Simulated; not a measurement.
## Run report: C$_{2}$HCl$_{2}$Ga, molecular dynamics (part 1 of 2)

System: C$_{2}$HCl$_{2}$Ga, SMILES C#[C][Ga]([Cl])[Cl].
Method: RKS PBE/6-31G*.

The geometry comes from this level: PBE0-D4/def2-TZVP.

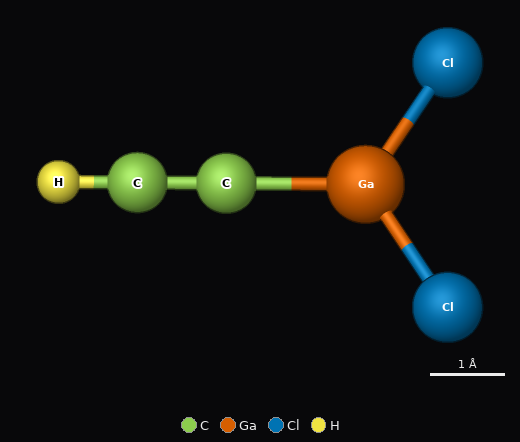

**Figure 1.** The structure as given in the input (ball-and-stick view, seen at a tilt). Sticks mark near contacts.

## Input file
```yaml
crystal:
  periodic: [false, false, false]
  atoms:
    - {symbol: C, position_ang: [0.875116, 0.298272, 1.705372]}
    - {symbol: C, position_ang: [0.331481, 0.111424, 0.645053]}
    - {symbol: Ga, position_ang: [-0.519562, -0.177552, -1.012499]}
    - {symbol: Cl, position_ang: [-2.048784, -1.626426, -1.240753]}
    - {symbol: Cl, position_ang: [0.005394, 0.931097, -2.740224]}
    - {symbol: H, position_ang: [1.356335, 0.463185, 2.643061]}
basis:
  gaussian: {orbitals: "6-31G*"}
hamiltonian: {xc: {name: PBE}}
md: {timestep: 0.5 fs, n_steps: 50, ensemble: nvt_langevin, temperature: 300, initial_velocities: maxwell_boltzmann, friction: 0.01, seed: 350}
```

Run on 4 threads of AMD EPYC, 23 GiB of memory available, shared host.

Launched with:
```bash
dft run in.yaml --threads 4 --pin off --events-out ev --progress --plain --max-ram 10444MiB
```

## Output
```
Functional definition: PBE
  name "PBE"
  cite "Perdew, Burke & Ernzerhof, Phys. Rev. Lett. 77, 3865 (1996) doi:10.1103/PhysRevLett.77.3865"
  parent pbe
  parameter kappa = 0.804
  parameter beta = 0.06672455060314922
  exchange = pbe_x(kappa = kappa, mu = beta*pi^2/3)
  correlation = pbe_c(beta = beta)
1208 factors; their error is unknown
mean field evaluation 1: about -79478.7523 eV, gradient 5.5e1 eV
mean field evaluation 2: about -79452.9278 eV, gradient 1.1e2 eV
mean field evaluation 4: about -79484.3289 eV, gradient 2.2e1 eV
mean field evaluation 8: about -79485.4507 eV, gradient 9.7e-2 eV
mean field evaluation 16: about -79485.4157 eV, gradient 2.9e-5 eV
mean field -79485.41572824 eV, -2921.0351508630 hartree, gradient 2.9e-5 eV, S^2 0.000000; 0 other end points of the search recorded, 0 dependent functions left out
the calculation of the forces begins
reference -79485.41577291 eV, -2921.0351525044 hartree; 39, 39 occupied and 66, 66 virtual orbitals, 1208 factors
md step     0: t =     0.00 fs  T =   250.0 K  F+E_penalty+E_count = -79485.41572824 eV  E_kin = 0.193890 eV  (27 SCF iters)
these checks for a lower state are left out or cut short: starts, cluster_reference, orbital_swaps, neighbouring_geometries, increment
1208 factors; their error is unknown
mean field -79485.41222199 eV, -2921.0350220106 hartree, gradient 9.9e-6 eV, S^2 0.000000; 0 other end points of the search recorded, 0 dependent functions left out
the calculation of the forces begins
reference -79485.41226668 eV, -2921.0350236529 hartree; 39, 39 occupied and 66, 66 virtual orbitals, 1208 factors
md step     1: t =     0.50 fs  T =   261.9 K  F+E_penalty+E_count = -79485.41222199 eV  E_kin = 0.203101 eV  (30 SCF iters)
[... from here on the SCF iterations and repeated set-up lines of each step are left out, up to the last step ...]
md step     2: t =     1.00 fs  T =   263.0 K  F+E_penalty+E_count = -79485.40624769 eV  E_kin = 0.203973 eV  (31 SCF iters)
md step     3: t =     1.50 fs  T =   250.9 K  F+E_penalty+E_count = -79485.39940285 eV  E_kin = 0.194610 eV  (31 SCF iters)
md step     4: t =     2.00 fs  T =   229.5 K  F+E_penalty+E_count = -79485.39403593 eV  E_kin = 0.178002 eV  (31 SCF iters)
md step     5: t =     2.50 fs  T =   238.3 K  F+E_penalty+E_count = -79485.39224221 eV  E_kin = 0.184843 eV  (31 SCF iters)
md step     6: t =     3.00 fs  T =   225.9 K  F+E_penalty+E_count = -79485.39395709 eV  E_kin = 0.175197 eV  (30 SCF iters)
md step     7: t =     3.50 fs  T =   226.7 K  F+E_penalty+E_count = -79485.39638174 eV  E_kin = 0.175798 eV  (30 SCF iters)
md step     8: t =     4.00 fs  T =   228.6 K  F+E_penalty+E_count = -79485.39730549 eV  E_kin = 0.177275 eV  (30 SCF iters)
md step     9: t =     4.50 fs  T =   209.5 K  F+E_penalty+E_count = -79485.39511634 eV  E_kin = 0.162516 eV  (30 SCF iters)
md step    10: t =     5.00 fs  T =   193.7 K  F+E_penalty+E_count = -79485.38784493 eV  E_kin = 0.150210 eV  (29 SCF iters)
md step    11: t =     5.50 fs  T =   206.7 K  F+E_penalty+E_count = -79485.37449686 eV  E_kin = 0.160284 eV  (29 SCF iters)
md step    12: t =     6.00 fs  T =   172.4 K  F+E_penalty+E_count = -79485.35730413 eV  E_kin = 0.133723 eV  (30 SCF iters)
md step    13: t =     6.50 fs  T =   159.5 K  F+E_penalty+E_count = -79485.34122848 eV  E_kin = 0.123664 eV  (30 SCF iters)
md step    14: t =     7.00 fs  T =   138.6 K  F+E_penalty+E_count = -79485.32946714 eV  E_kin = 0.107509 eV  (30 SCF iters)
md step    15: t =     7.50 fs  T =   136.7 K  F+E_penalty+E_count = -79485.32467790 eV  E_kin = 0.106014 eV  (30 SCF iters)
md step    16: t =     8.00 fs  T =   153.1 K  F+E_penalty+E_count = -79485.32541400 eV  E_kin = 0.118763 eV  (30 SCF iters)
md step    17: t =     8.50 fs  T =   151.8 K  F+E_penalty+E_count = -79485.32864427 eV  E_kin = 0.117720 eV  (29 SCF iters)
md step    18: t =     9.00 fs  T =   148.4 K  F+E_penalty+E_count = -79485.33079663 eV  E_kin = 0.115076 eV  (28 SCF iters)
md step    19: t =     9.50 fs  T =   145.9 K  F+E_penalty+E_count = -79485.32876908 eV  E_kin = 0.113150 eV  (30 SCF iters)
md step    20: t =    10.00 fs  T =   149.0 K  F+E_penalty+E_count = -79485.32283554 eV  E_kin = 0.115547 eV  (31 SCF iters)
md step    21: t =    10.50 fs  T =   145.5 K  F+E_penalty+E_count = -79485.31410893 eV  E_kin = 0.112875 eV  (31 SCF iters)
md step    22: t =    11.00 fs  T =   144.0 K  F+E_penalty+E_count = -79485.30389315 eV  E_kin = 0.111689 eV  (31 SCF iters)
md step    23: t =    11.50 fs  T =   133.9 K  F+E_penalty+E_count = -79485.29453540 eV  E_kin = 0.103814 eV  (31 SCF iters)
md step    24: t =    12.00 fs  T =   147.3 K  F+E_penalty+E_count = -79485.28858164 eV  E_kin = 0.114265 eV  (31 SCF iters)
md step    25: t =    12.50 fs  T =   143.2 K  F+E_penalty+E_count = -79485.28706869 eV  E_kin = 0.111043 eV  (31 SCF iters)
md step    26: t =    13.00 fs  T =   137.1 K  F+E_penalty+E_count = -79485.28943215 eV  E_kin = 0.106325 eV  (31 SCF iters)
md step    27: t =    13.50 fs  T =   163.0 K  F+E_penalty+E_count = -79485.29452944 eV  E_kin = 0.126414 eV  (31 SCF iters)
md step    28: t =    14.00 fs  T =   156.6 K  F+E_penalty+E_count = -79485.29903747 eV  E_kin = 0.121440 eV  (31 SCF iters)
md step    29: t =    14.50 fs  T =   159.7 K  F+E_penalty+E_count = -79485.29779661 eV  E_kin = 0.123883 eV  (31 SCF iters)
md step    30: t =    15.00 fs  T =   151.4 K  F+E_penalty+E_count = -79485.28931765 eV  E_kin = 0.117432 eV  (31 SCF iters)
md step    31: t =    15.50 fs  T =   126.6 K  F+E_penalty+E_count = -79485.27661614 eV  E_kin = 0.098186 eV  (31 SCF iters)
md step    32: t =    16.00 fs  T =   124.2 K  F+E_penalty+E_count = -79485.26534992 eV  E_kin = 0.096349 eV  (31 SCF iters)
md step    33: t =    16.50 fs  T =   120.0 K  F+E_penalty+E_count = -79485.26060478 eV  E_kin = 0.093034 eV  (31 SCF iters)
md step    34: t =    17.00 fs  T =   125.8 K  F+E_penalty+E_count = -79485.26608632 eV  E_kin = 0.097585 eV  (31 SCF iters)
md step    35: t =    17.50 fs  T =   153.0 K  F+E_penalty+E_count = -79485.27930969 eV  E_kin = 0.118696 eV  (31 SCF iters)
md step    36: t =    18.00 fs  T =   183.6 K  F+E_penalty+E_count = -79485.29360734 eV  E_kin = 0.142392 eV  (30 SCF iters)
md step    37: t =    18.50 fs  T =   197.0 K  F+E_penalty+E_count = -79485.30378861 eV  E_kin = 0.152764 eV  (28 SCF iters)
md step    38: t =    19.00 fs  T =   203.7 K  F+E_penalty+E_count = -79485.30642616 eV  E_kin = 0.157966 eV  (30 SCF iters)
md step    39: t =    19.50 fs  T =   216.9 K  F+E_penalty+E_count = -79485.30160053 eV  E_kin = 0.168256 eV  (30 SCF iters)
md step    40: t =    20.00 fs  T =   200.1 K  F+E_penalty+E_count = -79485.29209409 eV  E_kin = 0.155173 eV  (31 SCF iters)
md step    41: t =    20.50 fs  T =   195.9 K  F+E_penalty+E_count = -79485.28135701 eV  E_kin = 0.151962 eV  (31 SCF iters)
md step    42: t =    21.00 fs  T =   172.6 K  F+E_penalty+E_count = -79485.27387971 eV  E_kin = 0.133886 eV  (31 SCF iters)
md step    43: t =    21.50 fs  T =   163.7 K  F+E_penalty+E_count = -79485.27413916 eV  E_kin = 0.126968 eV  (23 SCF iters)
md step    44: t =    22.00 fs  T =   182.2 K  F+E_penalty+E_count = -79485.28150905 eV  E_kin = 0.141333 eV  (23 SCF iters)
md step    45: t =    22.50 fs  T =   205.7 K  F+E_penalty+E_count = -79485.29541023 eV  E_kin = 0.159530 eV  (31 SCF iters)
md step    46: t =    23.00 fs  T =   225.6 K  F+E_penalty+E_count = -79485.31467237 eV  E_kin = 0.174999 eV  (31 SCF iters)
md step    47: t =    23.50 fs  T =   264.6 K  F+E_penalty+E_count = -79485.33375182 eV  E_kin = 0.205180 eV  (31 SCF iters)
md step    48: t =    24.00 fs  T =   286.2 K  F+E_penalty+E_count = -79485.34766850 eV  E_kin = 0.221941 eV  (29 SCF iters)
md step    49: t =    24.50 fs  T =   289.2 K  F+E_penalty+E_count = -79485.35211602 eV  E_kin = 0.224266 eV  (29 SCF iters)
these checks for a lower state are left out or cut short: starts, cluster_reference, orbital_swaps, neighbouring_geometries, increment
1208 factors; their error is unknown
mean field -79485.34676521 eV, -2921.0326165183 hartree, gradient 1.1e-5 eV, S^2 0.000000; 0 other end points of the search recorded, 0 dependent functions left out
the calculation of the forces begins
reference -79485.34681015 eV, -2921.0326181700 hartree; 39, 39 occupied and 66, 66 virtual orbitals, 1208 factors
1208 factors; their error is unknown
mean field evaluation 416: about -79485.3468 eV, gradient 2.0e-3 eV
mean field -79485.34676521 eV, -2921.0326165182 hartree, gradient 1.1e-5 eV, S^2 0.000000; 1 other end points of the search recorded, 0 dependent functions left out
the calculation of the forces begins
reference -79485.34681015 eV, -2921.0326181700 hartree; 39, 39 occupied and 66, 66 virtual orbitals, 1208 factors
md step    50: t =    25.00 fs  T =   282.9 K  F+E_penalty+E_count = -79485.34676521 eV  E_kin = 0.219416 eV  (28 SCF iters)
```

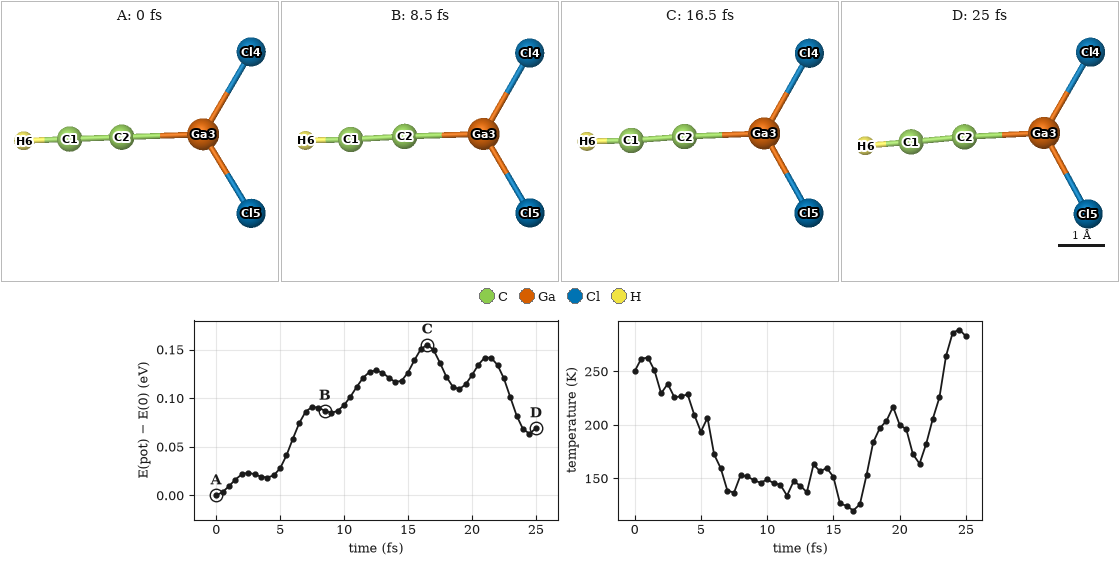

**Figure 2.** Frames of the molecular dynamics (ball-and-stick, seen at a tilt) above the curves, on which the letters mark them. The trajectory kept here has 51 frames over 25 fs. The temperature starts at 250 K, ranges from 120 to 289 K and averages 186 K over the second half. The potential energy ends 0.069 eV above its first value. After an unweighted best fit of the last frame on the first, the root-mean-square displacement is 0.06 Å, and Cl5 has moved furthest (0.11 Å).

```
Total energy: -79485.34681015 eV, -2921.0326181700 hartree
Atom 0 at     0.908687     0.267521     1.642586 Å, force    -0.627428    -0.270993    -1.126416 eV/Å
Atom 1 at     0.334105     0.029575     0.581926 Å, force     0.374155     0.241652     0.843733 eV/Å
Atom 2 at    -0.560732    -0.184341    -1.037575 Å, force     0.681432     0.335570     0.376057 eV/Å
Atom 3 at    -2.031155    -1.618872    -1.276628 Å, force    -1.023234    -0.899724    -0.224365 eV/Å
Atom 4 at     0.061156     0.973116    -2.675770 Å, force     0.132509     0.437536    -0.696949 eV/Å
Atom 5 at     1.393724     0.464577     2.556764 Å, force     0.462566     0.155960     0.827940 eV/Å
Dipole moment:     0.167032     0.067267     0.430650 e Å
```

## Trajectory as extended XYZ (Å, eV, eV/Å), 32 of the 51 frames kept, from step=0 to step=50
```
6
Properties=species:S:1:pos:R:3:forces:R:3 step=0 time_fs=0.0 energy=-79485.41573 temperature=250.0
C     0.8751    0.2983    1.7054    0.7313   0.2498   1.4241
C     0.3315    0.1114    0.6451   -0.8898  -0.3036  -1.7328
Ga   -0.5196   -0.1776   -1.0125    0.1958   0.0656   0.3816
Cl   -2.0488   -1.6264   -1.2408   -0.3155  -0.2983  -0.0493
Cl    0.0054    0.9311   -2.7402    0.1067   0.2277  -0.3585
H     1.3563    0.4632    2.6431    0.1714   0.0588   0.3349
6
Properties=species:S:1:pos:R:3:forces:R:3 step=2 time_fs=1.0 energy=-79485.40625 temperature=263.0
C     0.8720    0.2964    1.6972    1.1727   0.3740   2.2790
C     0.3268    0.1053    0.6410   -0.9618  -0.3142  -1.8750
Ga   -0.5212   -0.1775   -1.0134    0.2071   0.0755   0.3658
Cl   -2.0451   -1.6242   -1.2398   -0.3909  -0.3656  -0.0672
Cl    0.0073    0.9308   -2.7357    0.1208   0.2627  -0.4144
H     1.3629    0.4544    2.6519   -0.1480  -0.0324  -0.2883
6
Properties=species:S:1:pos:R:3:forces:R:3 step=3 time_fs=1.5 energy=-79485.39940 temperature=250.9
C     0.8703    0.2952    1.6939    1.3030   0.4048   2.5251
C     0.3246    0.1022    0.6382   -0.9316  -0.2981  -1.8154
Ga   -0.5221   -0.1777   -1.0139    0.2106   0.0818   0.3468
Cl   -2.0432   -1.6229   -1.2392   -0.4321  -0.4026  -0.0766
Cl    0.0082    0.9305   -2.7334    0.1280   0.2806  -0.4430
H     1.3660    0.4510    2.6555   -0.2780  -0.0664  -0.5370
6
Properties=species:S:1:pos:R:3:forces:R:3 step=5 time_fs=2.5 energy=-79485.39224 temperature=238.3
C     0.8675    0.2935    1.6896    1.2664   0.3597   2.4364
C     0.3211    0.0953    0.6311   -0.6928  -0.2020  -1.3474
Ga   -0.5237   -0.1782   -1.0147    0.2108   0.0938   0.2833
Cl   -2.0394   -1.6207   -1.2379   -0.5157  -0.4774  -0.0950
Cl    0.0098    0.9298   -2.7292    0.1410   0.3145  -0.4972
H     1.3693    0.4431    2.6582   -0.4098  -0.0887  -0.7802
6
Properties=species:S:1:pos:R:3:forces:R:3 step=6 time_fs=3.0 energy=-79485.39396 temperature=225.9
C     0.8665    0.2927    1.6887    1.0827   0.2831   2.0651
C     0.3194    0.0919    0.6270   -0.4844  -0.1219  -0.9393
Ga   -0.5244   -0.1786   -1.0153    0.2085   0.1003   0.2449
Cl   -2.0374   -1.6194   -1.2374   -0.5601  -0.5175  -0.1043
Cl    0.0104    0.9295   -2.7271    0.1482   0.3327  -0.5257
H     1.3697    0.4396    2.6557   -0.3949  -0.0767  -0.7407
6
Properties=species:S:1:pos:R:3:forces:R:3 step=8 time_fs=4.0 energy=-79485.39731 temperature=228.6
C     0.8653    0.2915    1.6878    0.5329   0.0730   0.9751
C     0.3162    0.0847    0.6185   -0.0036   0.0645   0.0011
Ga   -0.5257   -0.1793   -1.0166    0.2046   0.1198   0.1558
Cl   -2.0334   -1.6168   -1.2362   -0.6515  -0.6002  -0.1236
Cl    0.0113    0.9293   -2.7237    0.1605   0.3644  -0.5753
H     1.3670    0.4332    2.6452   -0.2429  -0.0215  -0.4333
6
Properties=species:S:1:pos:R:3:forces:R:3 step=10 time_fs=5.0 energy=-79485.38785 temperature=193.7
C     0.8649    0.2913    1.6875   -0.1747  -0.1864  -0.4123
C     0.3132    0.0785    0.6105    0.4733   0.2548   0.9368
Ga   -0.5271   -0.1802   -1.0180    0.2061   0.1488   0.0643
Cl   -2.0296   -1.6144   -1.2349   -0.7421  -0.6827  -0.1424
Cl    0.0123    0.9293   -2.7208    0.1701   0.3897  -0.6155
H     1.3612    0.4256    2.6283    0.0672   0.0759   0.1692
```
